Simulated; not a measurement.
**Si3BF9: single points with varied inputs**

Aim: run Si3BF9 under a spread of inputs, and see what each costs and gives.

Method: the settings change from run to run; program: unnamed code, Gaussian basis.

### Step 1. The geometry

The structure was relaxed beforehand with PBE0-D4 in a triple-zeta def2 set.

SMILES `F[Si](F)(F)B([Si](F)(F)F)[Si](F)(F)F`, 13 atoms, charge 0, spin multiplicity 1.

Atoms are counted from 1 here; the program's logs count them from 0.

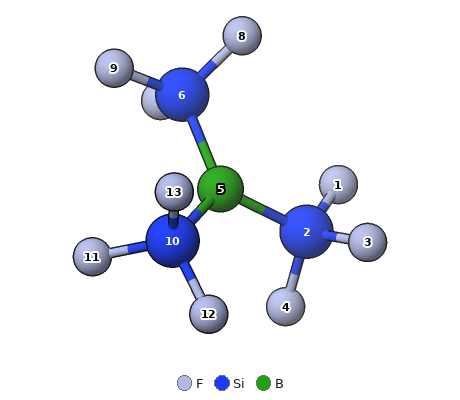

The structure; fluorine light blue, silicon blue, boron green; atoms are numbered from 1 in the order of the file.

### Step 2. PBE-QIDH/def2-SVP

Set apart from the defaults: atoms shaken by 0.08 Å, a grid of angular degree 47.

File in.yaml:

```yaml
crystal:
  periodic: [false, false, false]
  atoms:
    - {symbol: F, position_ang: [0.069187, 1.791970, -2.455721]}
    - {symbol: Si, position_ang: [-0.598394, 0.435325, -1.842668]}
    - {symbol: F, position_ang: [-0.399187, -0.613130, -2.815935]}
    - {symbol: F, position_ang: [-2.324449, 0.605721, -1.897705]}
    - {symbol: B, position_ang: [0.123501, -0.045750, -0.113169]}
    - {symbol: Si, position_ang: [1.329567, 1.248323, 1.070685]}
    - {symbol: F, position_ang: [0.630909, 2.555533, 1.270993]}
    - {symbol: F, position_ang: [2.650531, 1.216830, 0.006132]}
    - {symbol: F, position_ang: [1.903853, 0.750185, 2.375986]}
    - {symbol: Si, position_ang: [-0.680718, -1.707835, 0.778421]}
    - {symbol: F, position_ang: [-1.417145, -1.274887, 2.031109]}
    - {symbol: F, position_ang: [-1.662246, -2.480515, -0.077740]}
    - {symbol: F, position_ang: [0.555365, -2.768168, 1.114625]}
basis:
  gaussian: {orbitals: def2-SVP, final_grid: {core_spheres: 20, valence_spheres: 16, degree: 47}}
hamiltonian: {xc: {name: PBE-QIDH}}
output: {forces: true}
```

Launch:

```
$ dft run in.yaml --threads 4 --pin off --events-out ev --progress --plain --max-ram 46080MiB --backend cpu
```

The log of the run, cut to the lines that bear on the results:

```text
Functional definition: PBE-QIDH
  name "PBE-QIDH"
  cite "Brémond, Sancho-García, Pérez-Jiménez & Adamo, J. Chem. Phys. 141, 031101 (2014) doi:10.1063/1.4890314"
  cite "Perdew, Burke & Ernzerhof, Phys. Rev. Lett. 77, 3865 (1996) doi:10.1103/PhysRevLett.77.3865"
[...]
1776 factors; integrals over basis functions are off by at most 5.7e-4 eV
[...]
mean field -48675.31812891 eV, -1788.7849479217 hartree, gradient 4.0e-6 eV, S^2 0.000000; 0 other end points of the search recorded, 0 dependent functions left out
25 core orbitals not correlated: weight in the atoms' cores, before any rotation towards them, 1.000 or more for the frozen orbitals, at most 0.000 for the correlated occupied ones
reference -48675.31814082 eV, -1788.7849483594 hartree; 39, 39 occupied and 130, 130 virtual orbitals, 1776 factors
second order -60.28528666 eV of doubles, -0.00000000 eV of singles
[...]
Total energy: -48695.41323637 eV, -1789.5234295000 hartree
Atom 0 at     0.069187     1.791970    -2.455721 Å, force    -0.662049    -0.750139     0.574414 eV/Å
Atom 1 at    -0.598394     0.435325    -1.842668 Å, force    -4.291969     7.606611     3.562496 eV/Å
Atom 2 at    -0.399187    -0.613130    -2.815935 Å, force     1.625004    -6.636237    -5.968852 eV/Å
Atom 3 at    -2.324449     0.605721    -1.897705 Å, force     3.510180     0.029200     0.707684 eV/Å
Atom 4 at     0.123501    -0.045750    -0.113169 Å, force    -0.033155     0.268871     2.875367 eV/Å
Atom 5 at     1.329567     1.248323     1.070685 Å, force     1.957977    -4.674334    -7.241169 eV/Å
Atom 6 at     0.630909     2.555533     1.270993 Å, force    -1.923683     4.372693     0.603206 eV/Å
Atom 7 at     2.650531     1.216830     0.006132 Å, force    -1.899240     0.611246     1.703608 eV/Å
Atom 8 at     1.903853     0.750185     2.375986 Å, force     1.255691    -1.262357     3.554692 eV/Å
Atom 9 at    -0.680718    -1.707835     0.778421 Å, force     6.185124    -0.003619    -1.189682 eV/Å
Atom 10 at    -1.417145    -1.274887     2.031109 Å, force    -1.661718     1.089920     3.331841 eV/Å
Atom 11 at    -1.662246    -2.480515    -0.077740 Å, force    -2.566318    -1.997732    -2.329990 eV/Å
Atom 12 at     0.555365    -2.768168     1.114625 Å, force    -1.495843     1.345878    -0.183615 eV/Å
Dipole moment:     0.064966     0.074337     0.337886 e Å
```

It took 23 s on 4 threads of AMD EPYC 7R13, shared host.

Largest force 9.433 eV/Å, dipole 1.69 D.

### Step 3. B3LYP/6-31G*

Set apart from the defaults: D3(BJ) with three-body dispersion, high accuracy.

File in.yaml:

```yaml
crystal:
  periodic: [false, false, false]
  atoms:
    - {symbol: F, position_ang: [-0.020968, 1.828440, -2.385567]}
    - {symbol: Si, position_ang: [-0.638554, 0.490983, -1.827713]}
    - {symbol: F, position_ang: [-0.263417, -0.659280, -2.838030]}
    - {symbol: F, position_ang: [-2.204245, 0.670780, -1.795897]}
    - {symbol: B, position_ang: [0.001697, -0.002792, 0.000315]}
    - {symbol: Si, position_ang: [1.305326, 1.173762, 0.955206]}
    - {symbol: F, position_ang: [0.675807, 2.607784, 1.133791]}
    - {symbol: F, position_ang: [2.625792, 1.283431, 0.101402]}
    - {symbol: F, position_ang: [1.710349, 0.654791, 2.386302]}
    - {symbol: Si, position_ang: [-0.661933, -1.672894, 0.875430]}
    - {symbol: F, position_ang: [-1.387371, -1.298227, 2.223758]}
    - {symbol: F, position_ang: [-1.683935, -2.494115, 0.002240]}
    - {symbol: F, position_ang: [0.561852, -2.617463, 1.183362]}
basis:
  gaussian: {orbitals: "6-31G*"}
hamiltonian: {xc: {name: B3LYP}, dispersion: d3bjatm}
accuracy: high
```

Launched as before.

The log of the run, cut to the lines that bear on the results:

```text
Functional definition: B3LYP
  name "B3LYP"
  cite "Stephens, Devlin, Chabalowski & Frisch, J. Phys. Chem. 98, 11623 (1994) doi:10.1021/j100096a001"
  cite "Becke, Phys. Rev. A 38, 3098 (1988) doi:10.1103/PhysRevA.38.3098"
  cite "Lee, Yang & Parr, Phys. Rev. B 37, 785 (1988) doi:10.1103/PhysRevB.37.785"
  cite "Vosko, Wilk & Nusair, Can. J. Phys. 58, 1200 (1980) doi:10.1139/p80-159"
[...]
4396 factors; integrals over basis functions are off by at most 3.6e-9 eV
[...]
mean field -48775.09862042 eV, -1792.4518133510 hartree, gradient 3.8e-8 eV, S^2 0.000000; 0 other end points of the search recorded, 0 dependent functions left out
reference -48775.09867663 eV, -1792.4518154168 hartree; 64, 64 occupied and 143, 143 virtual orbitals, 4396 factors
Total energy: -48775.77664870 eV, -1792.4767304310 hartree
```

Wall time 12 s (4 threads of AMD EPYC 7R13, shared host); peak memory 1.7 GiB.

### Step 4. PBEsol/6-31G*

Options: the search for lower states set to full.

in.yaml, as its differences from that of step 3:

```diff
@@ -18,3 +18,4 @@
   gaussian: {orbitals: "6-31G*"}
-hamiltonian: {xc: {name: B3LYP}, dispersion: d3bjatm}
-accuracy: high
+hamiltonian: {xc: {name: PBEsol}}
+scf: {lower_state_search: full}
+output: {forces: true}
```

Launched as before.

The log of the run, cut to the lines that bear on the results:

```text
Functional definition: PBEsol
  name "PBEsol"
  cite "Perdew et al., Phys. Rev. Lett. 100, 136406 (2008) doi:10.1103/PhysRevLett.100.136406"
  cite "Perdew, Burke & Ernzerhof, Phys. Rev. Lett. 77, 3865 (1996) doi:10.1103/PhysRevLett.77.3865"
  parent pbesol
[...]
1883 factors; their error is unknown
[...]
mean field -48619.97616252 eV, -1786.7511681691 hartree, gradient 5.4e-5 eV, S^2 0.000000; 2 other end points of the search recorded, 0 dependent functions left out
[...]
reference -48619.97621850 eV, -1786.7511702262 hartree; 64, 64 occupied and 143, 143 virtual orbitals, 1883 factors
Total energy: -48619.97621850 eV, -1786.7511702262 hartree
Atom 0 at    -0.020968     1.828440    -2.385567 Å, force     0.413299     0.856937    -0.324102 eV/Å
Atom 1 at    -0.638554     0.490983    -1.827713 Å, force     0.348539    -0.246929     0.965149 eV/Å
[...]
Atom 3 at    -2.204245     0.670780    -1.795897 Å, force    -0.994750     0.106501     0.036773 eV/Å
Atom 4 at     0.001697    -0.002792     0.000315 Å, force    -0.000229     0.000090     0.000031 eV/Å
Atom 5 at     1.305326     1.173762     0.955206 Å, force    -0.688675    -0.631967    -0.491377 eV/Å
Atom 6 at     0.675807     2.607784     1.133791 Å, force    -0.413139     0.906637     0.102126 eV/Å
Atom 7 at     2.625792     1.283431     0.101402 Å, force     0.830569     0.062124    -0.556244 eV/Å
Atom 8 at     1.710349     0.654791     2.386302 Å, force     0.236259    -0.360176     0.908348 eV/Å
Atom 9 at    -0.661933    -1.672894     0.875430 Å, force     0.340580     0.878358    -0.476068 eV/Å
Atom 10 at    -1.387371    -1.298227     2.223758 Å, force    -0.454511     0.254458     0.855387 eV/Å
Atom 11 at    -1.683935    -2.494115     0.002240 Å, force    -0.649204    -0.498195    -0.584105 eV/Å
Atom 12 at     0.561852    -2.617463     1.183362 Å, force     0.788459    -0.586388     0.191832 eV/Å
Dipole moment:     0.000188    -0.000106    -0.000322 e Å
```

It took 3.3 s on 4 threads of AMD EPYC 7R13, shared host.

Largest force 1.056 eV/Å, dipole 0.00 D.

### Step 5. CCSD/def2-TZVP

This run has relativity set to scalar, correlated electrons set to all, the search for lower states set to full.

in.yaml, as its differences from that of step 4:

```diff
@@ -17,5 +17,5 @@
 basis:
-  gaussian: {orbitals: "6-31G*"}
-hamiltonian: {xc: {name: PBEsol}}
+  gaussian: {orbitals: def2-TZVP}
+hamiltonian: {xc: {name: HF}, pseudopotentials: {relativity: scalar}}
+correlation: {method: ccsd, electrons: all}
 scf: {lower_state_search: full}
-output: {forces: true}
```

Launch:

```
$ dft run in.yaml --threads 4 --pin off --events-out ev --progress --plain --max-ram 46080MiB --backend cuda --devices 0, --max-vram 37GiB
```

The log of the run, cut to the lines that bear on the results:

```text
Functional definition: HF
  name "HF"
  cite "Fock, Z. Phys. 61, 126 (1930) doi:10.1007/BF01340294"
  parent pbe
[...]
2723 factors; integrals over basis functions are off by at most 1.1e-3 eV
[...]
mean field -48705.49121868 eV, -1789.8937885189 hartree, gradient 3.3e-6 eV, S^2 0.000000; 0 other end points of the search recorded, 0 dependent functions left out
reference -48705.49121868 eV, -1789.8937885189 hartree; 64, 64 occupied and 357, 357 virtual orbitals, 2723 factors
second order -85.51257443 eV of doubles, -0.00000000 eV of singles
cycle   1  -84.41290844 eV  change     1.1e0 eV  update   1.7e-1
[...]
cycle   9  -86.12783353 eV  change    7.6e-5 eV  update   5.3e-5
Total energy: -48791.61905221 eV, -1793.0589280215 hartree
Relativity: scalar
```

Run time: 64 s. Hardware: 1 × H100 (card shared with other runs) with 4 threads of AMD EPYC 7R13, shared host; peak host memory 1.8 GiB.

T1 0.010.

### Step 6. B2PLYP/def2-mTZVP

Set apart from the defaults: finite nuclei, a point charge of 2.00 e beside it.

in.yaml, as its differences from that of step 5:

```diff
@@ -17,5 +17,4 @@
 basis:
-  gaussian: {orbitals: def2-TZVP}
-hamiltonian: {xc: {name: HF}, pseudopotentials: {relativity: scalar}}
-correlation: {method: ccsd, electrons: all}
-scf: {lower_state_search: full}
+  gaussian: {orbitals: def2-mTZVP, nuclear_model: gaussian, point_charges: [{charge: 2.00, position_ang: [5.305, 0.239, 0.493]}]}
+hamiltonian: {xc: {name: B2PLYP}}
+output: {forces: true}
```

Launch:

```
$ dft run in.yaml --threads 4 --pin off --events-out ev --progress --plain --max-ram 46080MiB --backend cpu
```

The log of the run, cut to the lines that bear on the results:

```text
Functional definition: B2PLYP
  name "B2PLYP"
  cite "Grimme, J. Chem. Phys. 124, 034108 (2006) doi:10.1063/1.2148954"
  cite "Becke, Phys. Rev. A 38, 3098 (1988) doi:10.1103/PhysRevA.38.3098"
  cite "Lee, Yang & Parr, Phys. Rev. B 37, 785 (1988) doi:10.1103/PhysRevB.37.785"
[...]
2030 factors; integrals over basis functions are off by at most 1.0e-3 eV
[...]
mean field -48742.20954084 eV, -1791.2431619697 hartree, gradient 7.5e-6 eV, S^2 0.000000; 0 other end points of the search recorded, 0 dependent functions left out
25 core orbitals not correlated: weight in the atoms' cores, before any rotation towards them, 1.000 or more for the frozen orbitals, at most 0.000 for the correlated occupied ones
reference -48742.20973108 eV, -1791.2431689608 hartree; 39, 39 occupied and 192, 192 virtual orbitals, 2030 factors
second order -68.04175539 eV of doubles, -0.00000000 eV of singles
[...]
Atom 3 at    -2.204245     0.670780    -1.795897 Å, force    -0.002811    -0.025569     0.196955 eV/Å
Atom 4 at     0.001697    -0.002792     0.000315 Å, force     0.256757    -0.027711    -0.030132 eV/Å
Atom 5 at     1.305326     1.173762     0.955206 Å, force    -4.024764     0.190724     0.552821 eV/Å
Atom 6 at     0.675807     2.607784     1.133791 Å, force     0.434352     0.037374    -0.036980 eV/Å
Atom 7 at     2.625792     1.283431     0.101402 Å, force     3.284082    -0.293498    -0.669739 eV/Å
Atom 8 at     1.710349     0.654791     2.386302 Å, force     1.008571    -0.196621     0.349945 eV/Å
Atom 9 at    -0.661933    -1.672894     0.875430 Å, force    -1.124841    -0.217365     0.053914 eV/Å
Atom 10 at    -1.387371    -1.298227     2.223758 Å, force     0.096078     0.217356     0.184948 eV/Å
Atom 11 at    -1.683935    -2.494115     0.002240 Å, force     0.088263     0.073035    -0.204243 eV/Å
Atom 12 at     0.561852    -2.617463     1.183362 Å, force     0.795915    -0.182206     0.051660 eV/Å
Dipole moment:    -0.691788    -0.039655    -0.052143 e Å
```

Run time: 28 s. Hardware: 4 threads of AMD EPYC 7R13, shared host; peak memory 1.2 GiB.

Largest force 4.067 eV/Å, dipole 3.34 D.

### Step 7. MP2/STO-3G

Options: coordinates scaled by 0.96, density fitting with def2-universal-jkfit.

File in.yaml:

```yaml
crystal:
  periodic: [false, false, false]
  atoms:
    - {symbol: F, position_ang: [-0.020130, 1.755303, -2.290145]}
    - {symbol: Si, position_ang: [-0.613012, 0.471344, -1.754605]}
    - {symbol: F, position_ang: [-0.252880, -0.632909, -2.724509]}
    - {symbol: F, position_ang: [-2.116075, 0.643948, -1.724061]}
    - {symbol: B, position_ang: [0.001629, -0.002680, 0.000302]}
    - {symbol: Si, position_ang: [1.253113, 1.126811, 0.916998]}
    - {symbol: F, position_ang: [0.648775, 2.503473, 1.088440]}
    - {symbol: F, position_ang: [2.520760, 1.232093, 0.097346]}
    - {symbol: F, position_ang: [1.641935, 0.628600, 2.290850]}
    - {symbol: Si, position_ang: [-0.635456, -1.605978, 0.840413]}
    - {symbol: F, position_ang: [-1.331876, -1.246298, 2.134808]}
    - {symbol: F, position_ang: [-1.616578, -2.394351, 0.002150]}
    - {symbol: F, position_ang: [0.539378, -2.512764, 1.136027]}
basis:
  gaussian: {orbitals: STO-3G, fitting: {mean_field: def2-universal-jkfit}}
hamiltonian: {xc: {name: HF}}
correlation: {method: mp2}
output: {forces: true}
```

Launched as before.

The log of the run, cut to the lines that bear on the results:

```text
Functional definition: HF
  name "HF"
  cite "Fock, Z. Phys. 61, 126 (1930) doi:10.1007/BF01340294"
  parent pbe
[...]
1152 factors; integrals over basis functions are off by at most 7.5e-3 eV
[...]
mean field -47991.79281527 eV, -1763.6658559555 hartree, gradient 1.3e-6 eV, S^2 0.000000; 0 other end points of the search recorded, 0 dependent functions left out
25 core orbitals not correlated: weight in the atoms' cores, before any rotation towards them, 0.999 or more for the frozen orbitals, at most 0.001 for the correlated occupied ones
reference -47991.79281527 eV, -1763.6658559555 hartree; 39, 39 occupied and 13, 13 virtual orbitals, 1152 factors
second order -6.26904269 eV of doubles, -0.00000000 eV of singles
[...]
Total energy: -47998.06185795 eV, -1763.8962390250 hartree
Atom 0 at    -0.020130     1.755303    -2.290145 Å, force     1.877321     4.163215    -1.818806 eV/Å
[...]
Atom 3 at    -2.116075     0.643948    -1.724061 Å, force    -4.948232     0.570592    -0.132372 eV/Å
Atom 4 at     0.001629    -0.002680     0.000302 Å, force     0.000606    -0.000704    -0.000797 eV/Å
Atom 5 at     1.253113     1.126811     0.916998 Å, force    -2.765641    -2.618981    -1.863582 eV/Å
Atom 6 at     0.648775     2.503473     1.088440 Å, force    -1.780346     4.611260     0.625861 eV/Å
Atom 7 at     2.520760     1.232093     0.097346 Å, force     4.242122     0.521918    -2.561908 eV/Å
Atom 8 at     1.641935     0.628600     2.290850 Å, force     1.320183    -1.545220     4.476124 eV/Å
Atom 9 at    -0.635456    -1.605978     0.840413 Å, force     1.289444     3.497605    -2.021171 eV/Å
Atom 10 at    -1.331876    -1.246298     2.134808 Å, force    -2.291250     0.959179     4.319634 eV/Å
Atom 11 at    -1.616578    -2.394351     0.002150 Å, force    -3.195953    -2.626110    -2.657030 eV/Å
Atom 12 at     0.539378    -2.512764     1.136027 Å, force     3.727946    -3.114812     1.106563 eV/Å
Dipole moment:     0.000179    -0.000134    -0.000398 e Å
```

Wall time 2.2 s (4 threads of AMD EPYC 7R13, shared host).

Largest force 4.983 eV/Å, dipole 0.00 D.

### Step 8. PBEsol/6-31G*

Options: charge -1, multiplicity 2, D3(BJ) dispersion, the search for lower states set to light.

File in.yaml:

```yaml
crystal:
  periodic: [false, false, false]
  atoms:
    - {symbol: F, position_ang: [-0.020968, 1.828440, -2.385567]}
    - {symbol: Si, position_ang: [-0.638554, 0.490983, -1.827713]}
    - {symbol: F, position_ang: [-0.263417, -0.659280, -2.838030]}
    - {symbol: F, position_ang: [-2.204245, 0.670780, -1.795897]}
    - {symbol: B, position_ang: [0.001697, -0.002792, 0.000315]}
    - {symbol: Si, position_ang: [1.305326, 1.173762, 0.955206]}
    - {symbol: F, position_ang: [0.675807, 2.607784, 1.133791]}
    - {symbol: F, position_ang: [2.625792, 1.283431, 0.101402]}
    - {symbol: F, position_ang: [1.710349, 0.654791, 2.386302]}
    - {symbol: Si, position_ang: [-0.661933, -1.672894, 0.875430]}
    - {symbol: F, position_ang: [-1.387371, -1.298227, 2.223758]}
    - {symbol: F, position_ang: [-1.683935, -2.494115, 0.002240]}
    - {symbol: F, position_ang: [0.561852, -2.617463, 1.183362]}
basis:
  gaussian: {orbitals: "6-31G*"}
total_charge: -1
magnetization: {spin_polarized: true, initial_magnetization: 1}
hamiltonian: {xc: {name: PBEsol}, dispersion: d3bj}
scf: {lower_state_search: light}
output: {forces: true}
```

The command is unchanged.

The log of the run, cut to the lines that bear on the results:

```text
Functional definition: PBEsol
  name "PBEsol"
  cite "Perdew et al., Phys. Rev. Lett. 100, 136406 (2008) doi:10.1103/PhysRevLett.100.136406"
  cite "Perdew, Burke & Ernzerhof, Phys. Rev. Lett. 77, 3865 (1996) doi:10.1103/PhysRevLett.77.3865"
  parent pbesol
[...]
1883 factors; their error is unknown
[...]
mean field -48622.71845660 eV, -1786.8519456179 hartree, gradient 4.6e-5 eV, S^2 0.752474; 0 other end points of the search recorded, 0 dependent functions left out
[...]
reference -48622.71851201 eV, -1786.8519476542 hartree; 65, 64 occupied and 142, 143 virtual orbitals, 1883 factors
Total energy: -48622.89890072 eV, -1786.8585768167 hartree
Atom 0 at    -0.020968     1.828440    -2.385567 Å, force     0.446397     1.490491    -1.070550 eV/Å
Atom 1 at    -0.638554     0.490983    -1.827713 Å, force     1.509588    -1.142774     4.284219 eV/Å
[...]
Atom 3 at    -2.204245     0.670780    -1.795897 Å, force    -1.815366     0.283783    -0.747843 eV/Å
Atom 4 at     0.001697    -0.002792     0.000315 Å, force     0.001031    -0.000218    -0.000835 eV/Å
Atom 5 at     1.305326     1.173762     0.955206 Å, force    -3.054642    -2.767833    -2.225117 eV/Å
Atom 6 at     0.675807     2.607784     1.133791 Å, force    -0.042034     1.923241     0.480700 eV/Å
Atom 7 at     2.625792     1.283431     0.101402 Å, force     1.799449     0.674486    -0.492184 eV/Å
Atom 8 at     1.710349     0.654791     2.386302 Å, force     0.771823    -0.198792     1.712487 eV/Å
Atom 9 at    -0.661933    -1.672894     0.875430 Å, force     1.545304     3.909974    -2.064332 eV/Å
Atom 10 at    -1.387371    -1.298227     2.223758 Å, force    -0.899455    -0.330272     1.736336 eV/Å
Atom 11 at    -1.683935    -2.494115     0.002240 Å, force    -1.217898    -1.293892    -0.641088 eV/Å
Atom 12 at     0.561852    -2.617463     1.183362 Å, force     0.938930    -1.575309     0.754871 eV/Å
Dipole moment:     0.000111     0.000004     0.000165 e Å
```

It took 4.7 s on 4 threads of AMD EPYC 7R13, shared host.

Largest force 4.684 eV/Å, ⟨S²⟩ 0.752.

[end of part 1 of 2]
